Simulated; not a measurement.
## Run report: YNiSi₃, geometry relaxation (part 1 of 2)

System: YNiSi₃ (Cmmm, 10 atoms in the cell).
Method: DFT r2SCAN, scalar-relativistic, plane waves, PAW, no spin polarisation.

The structure derives from a Materials Project entry. Figures and captions count atoms from 1; the log counts them from 0 in places.

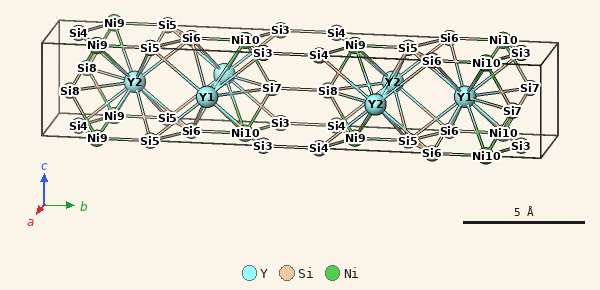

Fig. 1: The structure as given in the input (ball-and-stick view of the cell 2 times as large as that of the calculation, set on its symmetry axes, seen slightly off an axis; atoms are numbered from 1 in the order of the input).

Results in brief:

```csv
quantity,value
outcome,converged
space group (tolerance 0.01 Å),Cmmm (65)
electrons treated,82
free energy,−23251.5516 eV
Fermi energy,11.571 eV
gap on the k-point mesh,none (metallic)
pressure,−1.42 GPa
final volume,164.36 Å³
largest force (length of the vector) at the end,0.005 eV/Å
final cell,"a = 10.673 Å, b = 10.673 Å, c = 3.977 Å, α = 90.00°, β = 90.00°, γ = 158.72°"
hardware,"4 threads of Arm Neoverse V1, 24 GiB of memory available, shared host"
wall time,4.9 min (CPU time 20 min)
peak memory,1.7 GiB
```

Remarks:

The run has no spin polarisation, so a magnetic state may lie lower.

The input:
```yaml
crystal:
  lattice:
    - [1.9670273549, -10.5240309233, 0.0]
    - [1.9670273549, 10.5240309233, 0.0]
    - [0.0, 0.0, 3.9699197193]
  atoms:
    - { symbol: "Y", position: [0.6688804325, 0.3311195675, 0.5] }
    - { symbol: "Y", position: [0.3311195675, 0.6688804325, 0.5] }
    - { symbol: Si, position: [0.5560178724, 0.4439821276, 0.0] }
    - { symbol: Si, position: [0.4439821276, 0.5560178724, 0.0] }
    - { symbol: Si, position: [0.7824914051, 0.2175085949, 0.0] }
    - { symbol: Si, position: [0.2175085949, 0.7824914051, 0.0] }
    - { symbol: Si, position: [0.0561282744, 0.9438717256, 0.5] }
    - { symbol: Si, position: [0.9438717256, 0.0561282744, 0.5] }
    - { symbol: Ni, position: [0.8900771863, 0.1099228137, 0.0] }
    - { symbol: Ni, position: [0.1099228137, 0.8900771863, 0.0] }
basis:
  ecutwfc: 500
  ecutrho_ratio: 4
kpoints:
  mp_grid: { grid: [10, 10, 8] }
hamiltonian:
  xc: r2scan
scf:
  occupations: { method: gaussian, width: 0.05 }
output:
  forces: true
  stress: true
  eigenvalues: true
relax:
  f_tol: 0.02
  max_steps: 40
  cell: { stress_tol: 0.2, fix: [volume] }
```

Command:
```bash
dft run input.yaml --threads 4 --pin off --max-ram 10240MiB --backend cpu --events-out ev --progress --plain --runs-dir out
```

What the program printed:
```
basis.fft_grid_basis auto: the FFT boxes are laid along the combinations [[1, 1, 0], [0, 1, 0], [0, 0, 1]] of the cell's own vectors, 3.934, 10.706 and 3.970 Å long. The dense box has 30×80×30 points. Along the cell's own vectors, as sized, it would have 80×80×30, 2.67 times as many. Of the 8 symmetry operations that the crystal satisfies within crystal.symmetry.tolerance (time reversal apart; of a slab, those that keep its plane) the dense box along the cell's own vectors carries 8, and the one as laid loses 4 of those. basis.fft_grid_basis: typed keeps the cell's own vectors: state it where this run's energies or levels are differenced outside the engine with another run's, or held beside a run that keeps those vectors.
Engine: dft, aarch64-unknown-linux-gnu
Pseudopotentials: kind: paw
Pseudopotential: Y, paw, valence charge 11, recommended cutoff 500 eV (meta_gga), Y.paw
Pseudopotential: Si, paw, valence charge 4, recommended cutoff 500 eV (meta_gga), Si.paw
Pseudopotential: Ni, paw, valence charge 18, recommended cutoff 500 eV (meta_gga), Ni.paw
Functional definition: r2SCAN
  parameter k0 = 0.174
  parameter k1 = 0.065
  parameter a1 = 4.9479
  exchange = r2scan_x(k0 = k0, k1 = k1, a1 = a1)
  correlation = r2scan_c
Crystal: 10 atoms, lattice volume = 164.363 Å³
Basis set: ecut = 500 eV, 4147 PW (Γ), FFT grids on a1+a2, a2, a3, exchange–correlation on 120×320×120 points (64 copies of the dense FFT grid, shifted against one another)
Bands: 51, of which v1, the nominal top of the filled ones, is band 41 counted from 1 (40 counted from 0)
Symmetry: 8 space group operations
Space group: Cmmm (ITA 65), of the structure as read, at distance tolerance 5.5e-5 Å
k-points: 155 of 800
Non-local potential: Y, projectors of the file, l = 0: 3, l = 1: 2, l = 2: 2, l = 3: 1
Non-local potential: Si, projectors of the file, l = 0: 2, l = 1: 2, l = 2: 2
Non-local potential: Ni, projectors of the file, l = 0: 3, l = 1: 2, l = 2: 3, l = 3: 1
PAW form: soft (Blöchl's): semilocal exchange-correlation on the pseudo side does not see the compensation charge
PAW frozen core: Y, regenerated for the run's functional (the file was generated under x = pbe(κ = 0.804, μ = 0.2195149727645171), c = pbe(β = 0.06672455060314922))
PAW frozen core: Si, regenerated for the run's functional (the file was generated under x = pbe(κ = 0.804, μ = 0.2195149727645171), c = pbe(β = 0.06672455060314922))
PAW frozen core: Ni, regenerated for the run's functional (the file was generated under x = pbe(κ = 0.804, μ = 0.2195149727645171), c = pbe(β = 0.06672455060314922))
PAW one-centre angular grid: Y, 590 points (default); XC on 160 Gauss nodes
PAW one-centre angular grid: Si, 302 points (default); XC on 160 Gauss nodes
PAW one-centre angular grid: Ni, 590 points (default); XC on 160 Gauss nodes
Initial density: superposition of atomic densities (neutral atoms: chi_scale 0, normalization atom), corrected by the library's trained network
Initial wavefunctions: pseudopotential atomic-orbital guess
Functional: x = r2scan, c = r2scan; τ floored in thin density (d = 2e-4 eV/Å³)
SCF iter   1: F=—  HF=-23251.429102 eV  |F-HF|=—  |Δ(HF+E_count)|=         —  Δρ=2.85e-2  dr2=1.33e0  dr2_τ=1.70e-1  ethr=1.77e-3  ⟨swp⟩=7.2  Hψ=33753  notcnv=0  defer=76
preconditioner: auto → Kerker (q_TF=auto, 2.430 Å⁻¹)  [metal: Δε(μ)=0.019 eV  Ē_g=7.157 eV  σ=0.050 eV  W_gap=0.21  n_scr=50 (ndim 8)  ℏωp=20.5 eV  f_vac=0.000  D(μ)=3.27/eV (n_scr^D=20)]
SCF iter   2: F=—  HF=-23251.808133 eV  |F-HF|=—  |Δ(HF+E_count)|=   3.79e-1  Δρ=4.76e-2  dr2=2.39e0  dr2_τ=1.17e-2  ethr=1.63e-3  ⟨swp⟩=3.0  Hψ=13610  notcnv=0  defer=611
SCF iter   3: F=—  HF=-23251.581720 eV  |F-HF|=—  |Δ(HF+E_count)|=   2.26e-1  Δρ=1.47e-2  dr2=1.98e-1  dr2_τ=2.49e-3  ethr=1.63e-3  ⟨swp⟩=2.0  Hψ=10294  notcnv=0  defer=611
SCF iter   4: F=—  HF=-23251.556181 eV  |F-HF|=—  |Δ(HF+E_count)|=   2.55e-2  Δρ=9.99e-3  dr2=1.22e-1  dr2_τ=1.51e-3  ethr=2.42e-4  ⟨swp⟩=2.8  Hψ=12567  notcnv=0  defer=625
SCF iter   5: F=—  HF=-23251.548775 eV  |F-HF|=—  |Δ(HF+E_count)|=   7.41e-3  Δρ=8.58e-4  dr2=1.69e-3  dr2_τ=2.15e-5  ethr=1.49e-4  ⟨swp⟩=2.1  Hψ=10016  notcnv=0  defer=625
SCF iter   6: F=—  HF=-23251.548808 eV  |F-HF|=—  |Δ(HF+E_count)|=   3.29e-5  Δρ=1.09e-3  dr2=1.71e-3  dr2_τ=8.41e-6  ethr=2.06e-6  ⟨swp⟩=2.1  Hψ=11508  notcnv=0  defer=625
SCF iter   7: F=—  HF=-23251.548718 eV  |F-HF|=—  |Δ(HF+E_count)|=   9.06e-5  Δρ=1.74e-4  dr2=5.45e-5  dr2_τ=4.98e-7  ethr=2.06e-6  ⟨swp⟩=1.5  Hψ=7703  notcnv=0  defer=625
SCF iter   8: F=—  HF=-23251.548671 eV  |F-HF|=—  |Δ(HF+E_count)|=   4.63e-5  Δρ=3.18e-5  dr2=2.30e-6  dr2_τ=1.57e-8  ethr=6.65e-8  ⟨swp⟩=2.0  Hψ=11425  notcnv=0  defer=625
SCF iter   9: F=—  HF=-23251.548671 eV  |F-HF|=—  |Δ(HF+E_count)|=   5.70e-8  Δρ=1.27e-5  dr2=4.15e-7  dr2_τ=2.52e-9  ethr=2.80e-9  ⟨swp⟩=2.0  Hψ=11452  notcnv=0  defer=625
SCF iter  10: F=-23251.548671 eV  HF=-23251.548671 eV  |F-HF|=8.35e-9  |Δ(HF+E_count)|=   1.77e-9  Δρ=3.27e-6  dr2=1.83e-8  dr2_τ=1.38e-10  ethr=1.22e-10  ⟨swp⟩=11.3  Hψ=36047  notcnv=0
SCF 1 converged in 10 iterations: F = -23251.548671 eV  dr2 = 1.83e-8
  greatest PAW one-centre occupation: 1.001 electrons in one spin orbital (limit 2), on the Ni atom at site 9 (counted from 0), in its partial waves of l = 1
relax step   1: F+E_penalty+E_count = -23251.54867128 eV  Δ(F+E_penalty+E_count) = +0.000e0 eV  max|allowed force component| = 1.115e-1 eV/Å  Δτ_max = 0.0000 Å  P = -1.575 GPa  Ω = 164.363 Å³  fix = [volume]  reactions: volume -1.575 GPa  (10 SCF iters, dr2 threshold 1.00e-7 eV, accepted)
Basis set: ecut = 500 eV, 4143 PW (Γ), FFT grids on a1+a2, a2, a3, exchange–correlation on 120×320×120 points (64 copies of the dense FFT grid, shifted against one another)
Initial density: handed on by an earlier stage of this run
Initial wavefunctions: those handed on with the density
iter 1 solved again at ethr=8.14e-6 eV; its pass at ethr=3.10e-3 eV (dr2=6.68e-3 eV) is discarded
SCF iter   1: F=—  HF=-23251.547171 eV  |F-HF|=—  |Δ(HF+E_count)|=         —  Δρ=9.77e-4  dr2=6.86e-3  dr2_τ=6.71e-3  ethr=8.14e-6  ⟨swp⟩=2.3  Hψ=35618  notcnv=0
preconditioner: auto → Kerker (q_TF=auto, 2.430 Å⁻¹)  [metal: Δε(μ)=0.007 eV  Ē_g=7.003 eV  σ=0.050 eV  W_gap=0.08  n_scr=50 (ndim 8)  ℏωp=20.5 eV  f_vac=0.000  D(μ)=3.17/eV (n_scr^D=20)]
SCF iter   2: F=—  HF=-23251.551246 eV  |F-HF|=—  |Δ(HF+E_count)|=   4.07e-3  Δρ=7.16e-4  dr2=4.01e-3  dr2_τ=8.54e-6  ethr=8.14e-6  ⟨swp⟩=2.4  Hψ=13300  notcnv=0
SCF iter   3: F=—  HF=-23251.551747 eV  |F-HF|=—  |Δ(HF+E_count)|=   5.02e-4  Δρ=2.66e-3  dr2=8.34e-3  dr2_τ=3.06e-5  ethr=4.89e-6  ⟨swp⟩=2.0  Hψ=11666  notcnv=0  recentre
SCF iter   4: F=—  HF=-23251.550936 eV  |F-HF|=—  |Δ(HF+E_count)|=   8.11e-4  Δρ=2.22e-4  dr2=8.43e-4  dr2_τ=1.73e-6  ethr=4.89e-6  ⟨swp⟩=2.0  Hψ=11112  notcnv=0
SCF iter   5: F=—  HF=-23251.550858 eV  |F-HF|=—  |Δ(HF+E_count)|=   7.84e-5  Δρ=1.32e-4  dr2=2.29e-5  dr2_τ=7.22e-7  ethr=1.03e-6  ⟨swp⟩=1.8  Hψ=8330  notcnv=0
SCF iter   6: F=—  HF=-23251.550819 eV  |F-HF|=—  |Δ(HF+E_count)|=   3.86e-5  Δρ=3.74e-5  dr2=2.60e-6  dr2_τ=4.26e-8  ethr=2.79e-8  ⟨swp⟩=2.0  Hψ=11964  notcnv=0
SCF iter   7: F=-23251.550820 eV  HF=-23251.550820 eV  |F-HF|=1.03e-7  |Δ(HF+E_count)|=   6.35e-7  Δρ=1.92e-5  dr2=6.23e-7  dr2_τ=9.93e-9  ethr=9.91e-10  ⟨swp⟩=7.3  Hψ=36272  notcnv=0
SCF 2 converged in 7 iterations: F = -23251.550820 eV  dr2 = 6.23e-7
relax step   2: F+E_penalty+E_count = -23251.55081962 eV  Δ(F+E_penalty+E_count) = -2.148e-3 eV  max|allowed force component| = 4.731e-2 eV/Å  Δτ_max = 0.0067 Å  P = -1.397 GPa  Ω = 164.363 Å³  energy of the carried Pulay correction = +3.093e-17 eV  fix = [volume]  reactions: volume -1.397 GPa  (7 SCF iters, dr2 threshold 8.13e-7 eV, accepted)
Basis set: ecut = 500 eV, 4135 PW (Γ), FFT grids on a1+a2, a2, a3, exchange–correlation on 120×320×120 points (64 copies of the dense FFT grid, shifted against one another)
iter 1 solved again at ethr=2.77e-6 eV; its pass at ethr=3.10e-3 eV (dr2=2.27e-3 eV) is discarded
SCF iter   1: F=—  HF=-23251.550434 eV  |F-HF|=—  |Δ(HF+E_count)|=         —  Δρ=4.17e-4  dr2=2.28e-3  dr2_τ=2.60e-3  ethr=2.77e-6  ⟨swp⟩=2.1  Hψ=33596  notcnv=0
preconditioner: auto → Kerker (q_TF=auto, 2.430 Å⁻¹)  [metal: Δε(μ)=0.010 eV  Ē_g=6.996 eV  σ=0.050 eV  W_gap=0.11  n_scr=50 (ndim 8)  ℏωp=20.5 eV  f_vac=0.000  D(μ)=2.78/eV (n_scr^D=14)]
SCF iter   2: F=—  HF=-23251.551693 eV  |F-HF|=—  |Δ(HF+E_count)|=   1.26e-3  Δρ=3.64e-4  dr2=1.12e-3  dr2_τ=2.36e-6  ethr=2.77e-6  ⟨swp⟩=2.0  Hψ=8436  notcnv=0
SCF iter   3: F=—  HF=-23251.551782 eV  |F-HF|=—  |Δ(HF+E_count)|=   8.94e-5  Δρ=1.27e-3  dr2=2.40e-3  dr2_τ=6.56e-6  ethr=1.37e-6  ⟨swp⟩=2.0  Hψ=10614  notcnv=0  recentre
SCF iter   4: F=—  HF=-23251.551580 eV  |F-HF|=—  |Δ(HF+E_count)|=   2.02e-4  Δρ=1.35e-4  dr2=2.37e-4  dr2_τ=5.26e-7  ethr=1.37e-6  ⟨swp⟩=2.0  Hψ=10313  notcnv=0
SCF iter   5: F=—  HF=-23251.551506 eV  |F-HF|=—  |Δ(HF+E_count)|=   7.47e-5  Δρ=6.56e-5  dr2=5.02e-6  dr2_τ=2.72e-7  ethr=2.89e-7  ⟨swp⟩=2.1  Hψ=10743  notcnv=0
SCF iter   6: F=—  HF=-23251.551508 eV  |F-HF|=—  |Δ(HF+E_count)|=   2.03e-6  Δρ=4.87e-5  dr2=3.12e-6  dr2_τ=4.06e-8  ethr=6.12e-9  ⟨swp⟩=2.0  Hψ=13924  notcnv=0
SCF iter   7: F=—  HF=-23251.551507 eV  |F-HF|=—  |Δ(HF+E_count)|=   1.54e-7  Δρ=1.91e-5  dr2=5.55e-7  dr2_τ=3.19e-9  ethr=3.81e-9  ⟨swp⟩=2.0  Hψ=10343  notcnv=0
SCF iter   8: F=-23251.551507 eV  HF=-23251.551507 eV  |F-HF|=1.65e-8  |Δ(HF+E_count)|=   5.49e-8  Δρ=4.61e-6  dr2=3.21e-8  dr2_τ=5.46e-10  ethr=3.38e-10  ⟨swp⟩=6.9  Hψ=33234  notcnv=0
SCF 3 converged in 8 iterations: F = -23251.551507 eV  dr2 = 3.21e-8
relax step   3: F+E_penalty+E_count = -23251.55150748 eV  Δ(F+E_penalty+E_count) = -6.879e-4 eV  max|allowed force component| = 3.800e-2 eV/Å  Δτ_max = 0.0051 Å  P = -1.432 GPa  Ω = 164.363 Å³  energy of the carried Pulay correction = +1.546e-17 eV  fix = [volume]  reactions: volume -1.432 GPa  (8 SCF iters, dr2 threshold 2.77e-7 eV, accepted)
iter 1 solved again at ethr=7.86e-7 eV; its pass at ethr=3.10e-3 eV (dr2=6.44e-4 eV) is discarded
SCF iter   1: F=—  HF=-23251.549674 eV  |F-HF|=—  |Δ(HF+E_count)|=         —  Δρ=4.68e-4  dr2=6.20e-4  dr2_τ=2.70e-3  ethr=7.86e-7  ⟨swp⟩=2.0  Hψ=33996  notcnv=0
preconditioner: auto → Kerker (q_TF=auto, 2.430 Å⁻¹)  [metal: Δε(μ)=0.008 eV  Ē_g=7.002 eV  σ=0.050 eV  W_gap=0.09  n_scr=50 (ndim 8)  ℏωp=20.5 eV  f_vac=0.000  D(μ)=2.83/eV (n_scr^D=14)]
SCF iter   2: F=—  HF=-23251.551530 eV  |F-HF|=—  |Δ(HF+E_count)|=   1.86e-3  Δρ=2.63e-4  dr2=3.06e-4  dr2_τ=2.98e-6  ethr=7.56e-7  ⟨swp⟩=2.0  Hψ=14199  notcnv=0
SCF iter   3: F=—  HF=-23251.551535 eV  |F-HF|=—  |Δ(HF+E_count)|=   5.32e-6  Δρ=5.11e-4  dr2=3.41e-4  dr2_τ=1.18e-6  ethr=3.73e-7  ⟨swp⟩=2.0  Hψ=10290  notcnv=0
SCF iter   4: F=—  HF=-23251.551503 eV  |F-HF|=—  |Δ(HF+E_count)|=   3.29e-5  Δρ=1.32e-4  dr2=5.70e-5  dr2_τ=5.75e-7  ethr=3.73e-7  ⟨swp⟩=2.0  Hψ=10131  notcnv=0
SCF iter   5: F=—  HF=-23251.551452 eV  |F-HF|=—  |Δ(HF+E_count)|=   5.03e-5  Δρ=3.54e-5  dr2=4.41e-6  dr2_τ=1.86e-8  ethr=6.95e-8  ⟨swp⟩=1.2  Hψ=7993  notcnv=0
SCF iter   6: F=—  HF=-23251.551452 eV  |F-HF|=—  |Δ(HF+E_count)|=   2.00e-7  Δρ=9.99e-6  dr2=2.24e-7  dr2_τ=2.29e-9  ethr=5.37e-9  ⟨swp⟩=2.4  Hψ=11905  notcnv=0
SCF iter   7: F=-23251.551452 eV  HF=-23251.551452 eV  |F-HF|=2.89e-8  |Δ(HF+E_count)|=   6.29e-9  Δρ=4.18e-6  dr2=4.04e-8  dr2_τ=5.29e-10  ethr=1.10e-10  ⟨swp⟩=6.5  Hψ=33995  notcnv=0
SCF 4 converged in 7 iterations: F = -23251.551452 eV  dr2 = 4.04e-8
relax step   4: F+E_penalty+E_count = -23251.55145204 eV  Δ(F+E_penalty+E_count) = +5.544e-5 eV  max|allowed force component| = 3.979e-2 eV/Å  Δτ_max = 0.0049 Å  P = -1.408 GPa  Ω = 164.363 Å³  fix = [volume]  (7 SCF iters, dr2 threshold 9.03e-8 eV, rejected (line search))
iter 1 solved again at ethr=3.75e-7 eV; its pass at ethr=3.10e-3 eV (dr2=3.07e-4 eV) is discarded
SCF iter   1: F=—  HF=-23251.551129 eV  |F-HF|=—  |Δ(HF+E_count)|=         —  Δρ=2.47e-4  dr2=2.97e-4  dr2_τ=8.87e-4  ethr=3.75e-7  ⟨swp⟩=2.0  Hψ=33629  notcnv=0
preconditioner: auto → Kerker (q_TF=auto, 2.430 Å⁻¹)  [metal: Δε(μ)=0.009 eV  Ē_g=6.999 eV  σ=0.050 eV  W_gap=0.10  n_scr=50 (ndim 8)  ℏωp=20.5 eV  f_vac=0.000  D(μ)=2.82/eV (n_scr^D=14)]
SCF iter   2: F=—  HF=-23251.551701 eV  |F-HF|=—  |Δ(HF+E_count)|=   5.72e-4  Δρ=1.18e-4  dr2=1.45e-4  dr2_τ=7.90e-7  ethr=3.62e-7  ⟨swp⟩=2.0  Hψ=14160  notcnv=0
SCF iter   3: F=—  HF=-23251.551694 eV  |F-HF|=—  |Δ(HF+E_count)|=   7.10e-6  Δρ=2.34e-4  dr2=7.19e-5  dr2_τ=5.28e-7  ethr=1.77e-7  ⟨swp⟩=2.1  Hψ=9364  notcnv=0
SCF iter   4: F=—  HF=-23251.551696 eV  |F-HF|=—  |Δ(HF+E_count)|=   1.53e-6  Δρ=2.12e-4  dr2=6.39e-5  dr2_τ=2.93e-7  ethr=8.77e-8  ⟨swp⟩=2.0  Hψ=10633  notcnv=0
SCF iter   5: F=—  HF=-23251.551688 eV  |F-HF|=—  |Δ(HF+E_count)|=   8.10e-6  Δρ=9.14e-5  dr2=1.27e-5  dr2_τ=6.08e-8  ethr=7.79e-8  ⟨swp⟩=1.0  Hψ=7905  notcnv=0
SCF iter   6: F=—  HF=-23251.551684 eV  |F-HF|=—  |Δ(HF+E_count)|=   3.54e-6  Δρ=1.69e-5  dr2=5.59e-7  dr2_τ=3.35e-9  ethr=1.55e-8  ⟨swp⟩=1.5  Hψ=8014  notcnv=0
SCF iter   7: F=—  HF=-23251.551639 eV  |F-HF|=—  |Δ(HF+E_count)|=   4.50e-5  Δρ=1.88e-6  dr2=9.96e-9  dr2_τ=1.65e-10  ethr=6.81e-10  ⟨swp⟩=2.0  Hψ=9691  notcnv=0
SCF iter   8: F=—  HF=-23251.551639 eV  |F-HF|=—  |Δ(HF+E_count)|=   2.34e-9  Δρ=2.69e-6  dr2=9.48e-9  dr2_τ=2.61e-11  ethr=1.22e-11  ⟨swp⟩=2.0  Hψ=14023  notcnv=0
SCF iter   9: F=-23251.551639 eV  HF=-23251.551639 eV  |F-HF|=8.08e-10  |Δ(HF+E_count)|=  4.80e-10  Δρ=7.85e-7  dr2=8.10e-10  dr2_τ=3.43e-12  ethr=1.95e-12  ⟨swp⟩=4.8  Hψ=31737  notcnv=0
SCF 5 converged in 9 iterations: F = -23251.551639 eV  dr2 = 8.10e-10
relax step   5: F+E_penalty+E_count = -23251.55163897 eV  Δ(F+E_penalty+E_count) = -1.315e-4 eV  max|allowed force component| = 4.739e-3 eV/Å  Δτ_max = 0.0024 Å  P = -1.419 GPa  Ω = 164.363 Å³  energy of the carried Pulay correction = +1.546e-17 eV  fix = [volume]  reactions: volume -1.419 GPa  (9 SCF iters, accepted)
Initial wavefunctions: pseudopotential atomic-orbital guess (no wavefunctions were taken with the density)
iter 1 solved again at ethr=2.43e-6 eV; its pass at ethr=3.10e-3 eV (dr2=1.99e-3 eV) is discarded
```
